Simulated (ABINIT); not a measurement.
# One-shot and iterated GW across 6 crystals

How far do iterated schemes move the gap beyond G0W0, and is the step the same for all crystals?

Gaps and energies not marked as measured are computed: ABINIT 10.8.3, plane waves, norm-conserving files.

### Step 1. Method

Loops that did not settle are left out of this table. Each loop was run until the gap settled to 0.01 to 0.02 eV. evGW0 updates the levels in G alone, evGW those in G and W, QSGW levels and orbitals. Where a scheme ran at other bands or cutoff, its change from its own G0W0 step is added to the G0W0 column.

One of the inputs, for BaZrSe3 (P1):

```
acell 3*1.0 Angstrom
rprim 
  5.287383000000 -0.000000000000 -0.000000000000
  0.003576000000 5.296392000000 -0.000000000000
  0.007950000000 0.010054000000 5.309462000000
ntypat 3
znucl 56 40 34
natom 5
typat 1 2 3 3 3
xred 
  0.998643000000 0.998478000000 0.998673000000
  0.476578000000 0.490069000000 0.476727000000
  0.488317000000 0.998506000000 0.502693000000
  0.983845000000 0.511636000000 0.518540000000
  0.492614000000 0.501310000000 0.993370000000
pp_dirpath "pseudos"
pseudos "Ba.upf, Zr.upf, Se.upf"
ecut 48
ngkpt 2 2 2
nshiftk 1
shiftk 0 0 0
kptopt 1
chksymbreak 0
istwfk *1
occopt 1
irdwfk 1
optdriver 4
nband 184
gwcalctyp 0
ecutsigx 48
symsigma 1
nkptgw 2
kptgw 
  0.5000000000 0.5000000000 0.5000000000
  0.0000000000 0.0000000000 0.0000000000
bdgw 
  46 49
  46 49
ecuteps 3.9
irdscr 1
ppmodel 1
indata_prefix "in"
outdata_prefix "out"
tmpdata_prefix "tmp"
```

### Step 2. The crystals

| crystal | space group | atoms | Å³/atom | start | mesh | bands | screening cutoff (eV) |
| --- | --- | --- | --- | --- | --- | --- | --- |
| BaZrSe3 (P1) | P1 | 5 | 29.7 | PBEsol | 2×2×2 | 184 | 106.1 |
| Au2S (Pn-3m) | Pn-3m | 6 | 24.4 | LDA | 2×2×2 | 222 | 130.6 |
| K2NaYF6 (Fm-3m) | Fm-3m | 10 | 17.7 | PBEsol | 2×2×2 | 255 | 130.6 |
| K2S (Fm-3m) | Fm-3m | 3 | 33.6 | PBE | 2×2×2 | 78 | 106.1 |
| CaHClO (P6_3mc) | P6_3mc | 8 | 15.9 | LDA | 3×3×1 | 178 | 130.6 |
| RbCdF3 (Pm-3m) | Pm-3m | 5 | 17.3 | LDA | 2×2×2 | 82 | 106.1 |

### Step 3. Gaps on the mesh

In eV.

```csv
crystal,start,G0W0,evGW0,evGW
BaZrSe3 (P1),0.16,0.77,0.88,1.04
Au2S (Pn-3m),1.99,2.51,2.58,2.79
K2NaYF6 (Fm-3m),6.16,9.54,10.05,10.89
K2S (Fm-3m),2.40,3.72,3.93,4.36
CaHClO (P6_3mc),5.07,7.73,8.09,8.71
RbCdF3 (Pm-3m),2.92,6.33,6.79,7.75
```

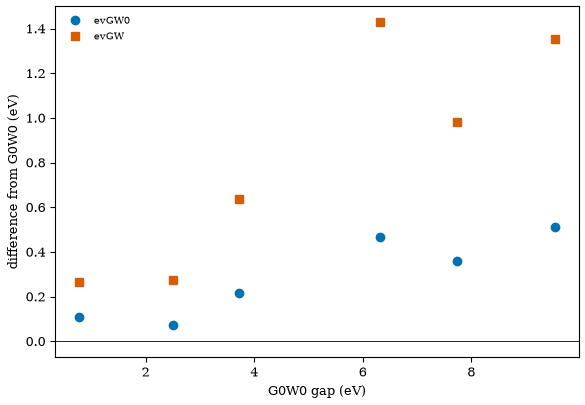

Each treatment against G0W0.

### Step 4. Differences

```
treatment  crystals  mean change from G0W0 (eV)  least   most  mean change (% of the gap)
    evGW0         6                       +0.29  +0.07  +0.51                          +7
     evGW         6                       +0.82  +0.27  +1.43                         +19
```

### Step 5. Outcome

| Item | Value |
| --- | --- |
| crystals | 6 |
| nearest to G0W0 | evGW0, +0.29 eV on average |
| farthest from G0W0 | evGW, +0.82 eV on average |

Against G0W0 the mean changes are +0.29 eV (evGW0) and +0.82 eV (evGW). Updating W usually weakens the screening, since the gap it sees is wider. Relative to its gap, BaZrSe3 (P1) responds most to evGW: +0.27 eV on 0.77 eV. For evGW0 the change grows with the gap (correlation 0.92). For evGW the change grows with the gap (correlation 0.89). Vertex terms are left out. For Au2S, BaZrSe3, K2NaYF6 and RbCdF3: the many-body steps are scalar-relativistic: spin-orbit coupling is not in them. In the updated screening the q = 0 part is built from Kohn-Sham bands under a rigid shift, the other q from the quasiparticle levels. For Au2S and RbCdF3: a d shell, filled or nearly so, lies near the gap. One-shot GW converges very slowly in bands there, not always from below, and on a semilocal start the gap tends to come out low; starts rich in exact exchange can overshoot instead. For RbCdF3: this is the ideal cubic cell; many perovskites, halides above all, are cubic only on average, and local tilts or off-centring can widen the gap.

Wall times in the study that this comes from, which may hold more runs than are used here (ABINIT), on shared hosts:

| run | level | formula | atoms | k-mesh | cutoff | bands | screening cutoff | frequencies | hardware | runs | wall time |
| --- | --- | --- | --- | --- | --- | --- | --- | --- | --- | --- | --- |
| SCF | LDA | RbCdF3 | 5 | 6×6×6 | 47 Ha | – | – | – | 8 MPI ranks of Arm Neoverse V1 | 1 | 60 s |
| bands | LDA | RbCdF3 | 5 | – | 47 Ha | – | – | – | 8 MPI ranks of Arm Neoverse V1 | 1 | 85 s |
| states at fixed density | LDA | RbCdF3 | 5 | 2×2×2 | 47 Ha | 90 | – | – | 8 MPI ranks of Arm Neoverse V1 | 1 | 39 s |
| screening | LDA | RbCdF3 | 5 | 2×2×2 | 47 Ha | 82 | 3.9 Ha | plasmon pole | 8 MPI ranks of Arm Neoverse V1 | 1 | 12 s |
| G0W0 self-energy | LDA | RbCdF3 | 5 | 2×2×2 | 47 Ha | 82 | 3.9 Ha | plasmon pole | 8 MPI ranks of Arm Neoverse V1 | 1 | 5.7 s |
| evGW0 self-energy, one cycle | LDA | RbCdF3 | 5 | 2×2×2 | 47 Ha | 82 | 3.9 Ha | plasmon pole | 8 MPI ranks of Arm Neoverse V1 | 3 | 24 to 25 s each |
| screening, one cycle | LDA | RbCdF3 | 5 | 2×2×2 | 47 Ha | 82 | 3.9 Ha | plasmon pole | 8 MPI ranks of Arm Neoverse V1 | 8 | 6.4 to 9.3 s each |
| evGW self-energy, one cycle | LDA | RbCdF3 | 5 | 2×2×2 | 47 Ha | 82 | 3.9 Ha | plasmon pole | 8 MPI ranks of Arm Neoverse V1 | 4 | 24 s each |
| SCF | LDA | CaHClO | 8 | 6×6×2 | 36 Ha | – | – | – | 8 MPI ranks of Arm Neoverse V2 | 1 | 55 s |
| states at fixed density | LDA | CaHClO | 8 | 3×3×1 | 36 Ha | 194 | – | – | 3 MPI ranks × 2 threads of Arm Neoverse V2 | 1 | 82 s |
| screening | LDA | CaHClO | 8 | 3×3×1 | 36 Ha | 178 | 4.8 Ha | plasmon pole | 8 MPI ranks of Arm Neoverse V2 | 1 | 33 s |
| G0W0 self-energy | LDA | CaHClO | 8 | 3×3×1 | 36 Ha | 178 | 4.8 Ha | plasmon pole | 8 MPI ranks of Arm Neoverse V2 | 1 | 6.8 s |
| evGW0 self-energy, one cycle | LDA | CaHClO | 8 | 3×3×1 | 36 Ha | 178 | 4.8 Ha | plasmon pole | 8 MPI ranks of Arm Neoverse V2 | 4 | 56 to 60 s each |
| screening, one cycle | LDA | CaHClO | 8 | 3×3×1 | 36 Ha | 178 | 4.8 Ha | plasmon pole | 8 MPI ranks of Arm Neoverse V2 | 6 | 9.5 to 24 s each |
| evGW self-energy, one cycle | LDA | CaHClO | 8 | 3×3×1 | 36 Ha | 178 | 4.8 Ha | plasmon pole | 8 MPI ranks of Arm Neoverse V2 | 3 | 48 to 56 s each |
| SCF | PBE | K2S | 3 | 6×6×6 | 33 Ha | – | – | – | 4 MPI ranks of Arm Neoverse V1 | 1 | 24 s |
| bands | PBE | K2S | 3 | – | 33 Ha | – | – | – | 4 MPI ranks of Arm Neoverse V1 | 1 | 60 s |
| states at fixed density | PBE | K2S | 3 | 2×2×2 | 33 Ha | 84 | – | – | 4 MPI ranks of Arm Neoverse V1 | 1 | 18 s |
| screening | PBE | K2S | 3 | 2×2×2 | 33 Ha | 78 | 3.9 Ha | plasmon pole | 4 MPI ranks of Arm Neoverse V1 | 1 | 6.5 s |
| G0W0 self-energy | PBE | K2S | 3 | 2×2×2 | 33 Ha | 78 | 3.9 Ha | plasmon pole | 4 MPI ranks of Arm Neoverse V1 | 1 | 5.8 s |
| evGW0 self-energy, one cycle | PBE | K2S | 3 | 2×2×2 | 33 Ha | 78 | 3.9 Ha | plasmon pole | 4 MPI ranks of Arm Neoverse V1 | 3 | 12 s each |
| screening, one cycle | PBE | K2S | 3 | 2×2×2 | 33 Ha | 78 | 3.9 Ha | plasmon pole | 4 MPI ranks of Arm Neoverse V1 | 6 | 4.2 to 5 s each |
| evGW self-energy, one cycle | PBE | K2S | 3 | 2×2×2 | 33 Ha | 78 | 3.9 Ha | plasmon pole | 4 MPI ranks of Arm Neoverse V1 | 3 | 12 s each |
| SCF | PBEsol | K2NaYF6 | 10 | 4×4×4 | 38 Ha | – | – | – | 4 MPI ranks of Arm Neoverse V2 | 1 | 96 s |
| states at fixed density | PBEsol | K2NaYF6 | 10 | 2×2×2 | 38 Ha | 279 | – | – | 3 MPI ranks of Arm Neoverse V2 | 1 | 3.4 min |
| screening | PBEsol | K2NaYF6 | 10 | 2×2×2 | 38 Ha | 255 | 4.8 Ha | plasmon pole | 4 MPI ranks of Arm Neoverse V2 | 1 | 2.2 min |
| G0W0 self-energy | PBEsol | K2NaYF6 | 10 | 2×2×2 | 38 Ha | 255 | 4.8 Ha | plasmon pole | 4 MPI ranks of Arm Neoverse V2 | 1 | 25 s |
| evGW0 self-energy, one cycle | PBEsol | K2NaYF6 | 10 | 2×2×2 | 38 Ha | 255 | 4.8 Ha | plasmon pole | 4 MPI ranks of Arm Neoverse V2 | 3 | 5.6 min each |
| screening, one cycle | PBEsol | K2NaYF6 | 10 | 2×2×2 | 38 Ha | 255 | 4.8 Ha | plasmon pole | 4 MPI ranks of Arm Neoverse V2 | 6 | 32 to 94 s each |
| evGW self-energy, one cycle | PBEsol | K2NaYF6 | 10 | 2×2×2 | 38 Ha | 255 | 4.8 Ha | plasmon pole | 4 MPI ranks of Arm Neoverse V2 | 3 | 5.6 min each |
| SCF | LDA | Au2S | 6 | 4×4×4 | 28 Ha | – | – | – | 8 MPI ranks of Intel Xeon Platinum 8488C (Sapphire Rapids) | 1 | 29 s |
| bands | LDA | Au2S | 6 | – | 28 Ha | – | – | – | 8 MPI ranks of Intel Xeon Platinum 8488C (Sapphire Rapids) | 1 | 49 s |
| states at fixed density | LDA | Au2S | 6 | 2×2×2 | 28 Ha | 244 | – | – | 4 MPI ranks × 2 threads of Intel Xeon Platinum 8488C (Sapphire Rapids) | 1 | 61 s |
| screening | LDA | Au2S | 6 | 2×2×2 | 28 Ha | 222 | 4.8 Ha | plasmon pole | 8 MPI ranks of Intel Xeon Platinum 8488C (Sapphire Rapids) | 1 | 47 s |
| G0W0 self-energy | LDA | Au2S | 6 | 2×2×2 | 28 Ha | 222 | 4.8 Ha | plasmon pole | 8 MPI ranks of Intel Xeon Platinum 8488C (Sapphire Rapids) | 1 | 7.1 s |
| evGW0 self-energy, one cycle | LDA | Au2S | 6 | 2×2×2 | 28 Ha | 222 | 4.8 Ha | plasmon pole | 8 MPI ranks of Intel Xeon Platinum 8488C (Sapphire Rapids) | 3 | 3.2 to 3.3 min each |
| screening, one cycle | LDA | Au2S | 6 | 2×2×2 | 28 Ha | 222 | 4.8 Ha | plasmon pole | 8 MPI ranks of Intel Xeon Platinum 8488C (Sapphire Rapids) | 6 | 14 to 35 s each |
| evGW self-energy, one cycle | LDA | Au2S | 6 | 2×2×2 | 28 Ha | 222 | 4.8 Ha | plasmon pole | 8 MPI ranks of Intel Xeon Platinum 8488C (Sapphire Rapids) | 3 | 3.2 min each |
| SCF | PBEsol | BaZrSe3 | 5 | 4×4×4 | 48 Ha | – | – | – | 8 MPI ranks of Arm Neoverse N1 | 1 | 6.2 min |
| bands | PBEsol | BaZrSe3 | 5 | – | 48 Ha | – | – | – | 8 MPI ranks of Arm Neoverse N1 | 1 | 2.7 min |
| states at fixed density | PBEsol | BaZrSe3 | 5 | 2×2×2 | 48 Ha | 202 | – | – | 8 MPI ranks of Arm Neoverse N1 | 1 | 4.5 min |
| screening | PBEsol | BaZrSe3 | 5 | 2×2×2 | 48 Ha | 184 | 3.9 Ha | plasmon pole | 8 MPI ranks of Arm Neoverse N1 | 1 | 4.6 min |
| G0W0 self-energy | PBEsol | BaZrSe3 | 5 | 2×2×2 | 48 Ha | 184 | 3.9 Ha | plasmon pole | 8 MPI ranks of Arm Neoverse N1 | 1 | 30 s |
| evGW0 self-energy, one cycle | PBEsol | BaZrSe3 | 5 | 2×2×2 | 48 Ha | 184 | 3.9 Ha | plasmon pole | 8 MPI ranks of Arm Neoverse N1 | 3 | 4.7 to 4.9 min each |
| screening, one cycle | PBEsol | BaZrSe3 | 5 | 2×2×2 | 48 Ha | 184 | 3.9 Ha | plasmon pole | 8 MPI ranks of Arm Neoverse N1 | 6 | 1.8 to 2.7 min each |
| evGW self-energy, one cycle | PBEsol | BaZrSe3 | 5 | 2×2×2 | 48 Ha | 184 | 3.9 Ha | plasmon pole | 8 MPI ranks of Arm Neoverse N1 | 3 | 4.6 to 4.8 min each |

Each time is that of one step. Some steps read the files of earlier runs, which need not all be listed here.

[Logs are printed without paths, hosts, clocks, repeated set-up lines and the standing remarks that a program may print on its own settings, such as how far it seeks lower states.]

[Left out beforehand: crystals with runaway screening, known faults of the files or negative or very small gaps, and measured values struck by readers.]

[Hosts, paths, dates, database ids (printed as entryN), source tags and the programs' standing remarks are cut or masked in the printed files.]
